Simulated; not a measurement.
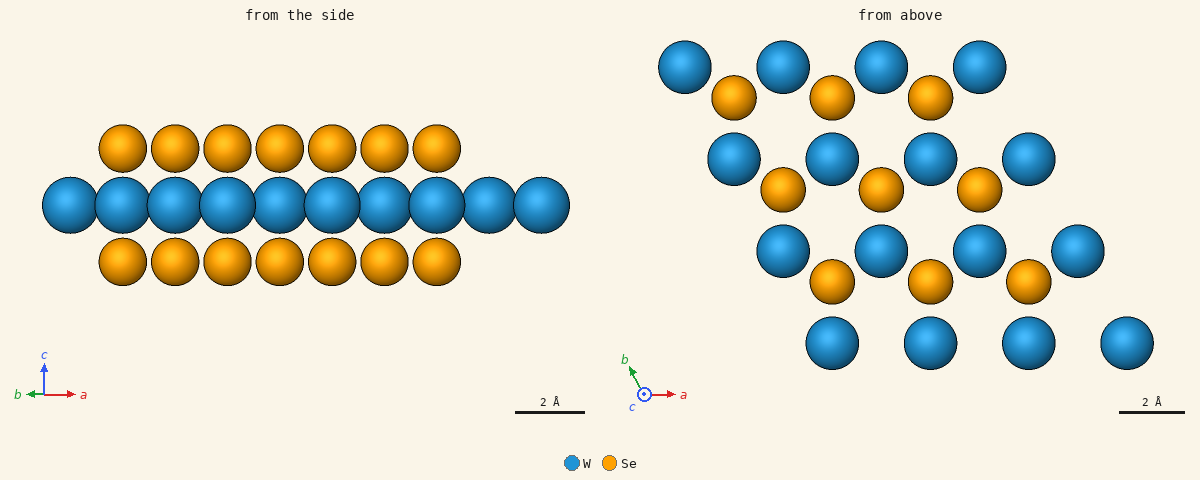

A spheres-only picture of a periodic sheet, seen from the side and from above. The surface normal points up in side views; the vacuum is left out. 3×3 cells are drawn in the plane, with atoms at the edges repeated.

The cell holds 1 W, 2 Se.

### Which atoms form the outer planes?

The top face ends in Se, the bottom face in Se. The two faces are alike.

### Give the thickness from the bottom atom to the top atom.

About 3.3 Å from the lowest to the highest atom.

### What layers make up the slab, from top to bottom?

Three planes: Se / W / Se.

The initial geometry was a structure listed in the Materials Project. The cell was then strained or its atoms displaced on purpose. The program was used for an electronic-structure calculation on it.

At this level of theory the run's own cell isn't at rest (forces up to 0.9 eV/Å), so its distances can differ from those at equilibrium, the more so the softer the solid.

The PBEsol single point behind this (3 atoms in its input) took 46 s of wall time on one thread of Intel Xeon at 2.5 GHz (Skylake/Cascade Lake), with a peak memory of 0.57 GiB. The host was shared, so the time is rough. The program was a development build.
